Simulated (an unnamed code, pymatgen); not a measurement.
# The cell of Al₂ZnO₄ by three functionals, against the measured one

Gahnite (Al₂ZnO₄), cubic, space group Fd3̄m (No. 227), a = 8.085 Å, as measured (doi:10.2138/am.2012.4093). The cell and the atoms were relaxed at zero pressure with three functionals in the unnamed code.

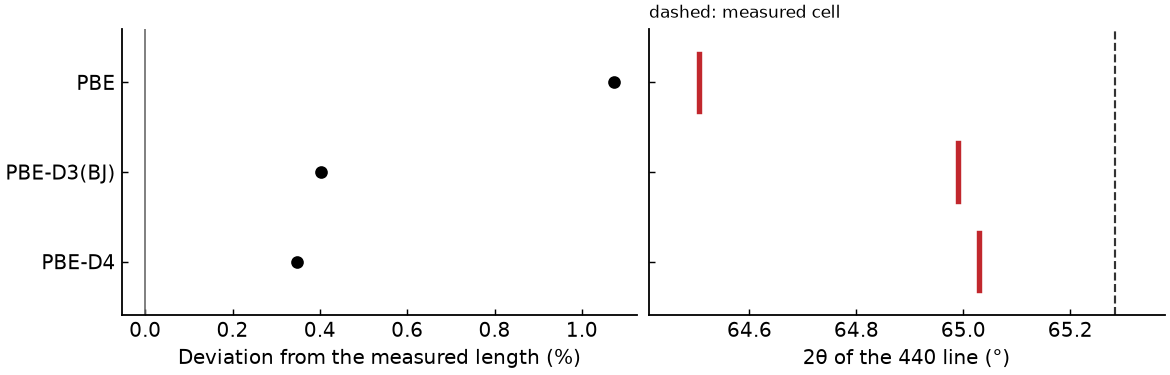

The volume deviates by +1.0 % with PBE-D4, the smallest cell, to +3.3 % with PBE, the largest. The dispersion correction in PBE-D4 makes the cell's volume 2.1 % smaller than with PBE alone. In a powder pattern that matters: with Cu Kα radiation (1.5418 Å) the (440) line stands at 65.28° for the measured cell and between 64.51° and 65.03° for the computed ones, a smaller cell giving the larger angle. The computed cells leave out thermal expansion and zero-point motion, which usually make a real cell slightly larger; the temperature of the measurement isn't recorded.

| functional | a (Å) | volume (%) |
| --- | --- | --- |
| measured | 8.085 |  |
| PBE-D4 | 8.113 | +1.0 |
| PBE-D3(BJ) | 8.118 | +1.2 |
| PBE | 8.172 | +3.3 |

What the underlying runs cost (Al2ZnO4), all on 4 threads of Arm Neoverse V1, shared host:

| program | run | level | atoms | k-mesh | cutoff | wall time |
| --- | --- | --- | --- | --- | --- | --- |
| pymatgen | X-ray powder pattern | – | – | – | – | 2 s |
| unnamed code | cell relaxation | PBE | 14 | 6×6×6 | 420 eV | 16 s |
| unnamed code | cell relaxation | PBE-D3(BJ) | 14 | 6×6×6 | 420 eV | 13 s |
| unnamed code | cell relaxation | PBE-D4 | 14 | 6×6×6 | 420 eV | 16 s |
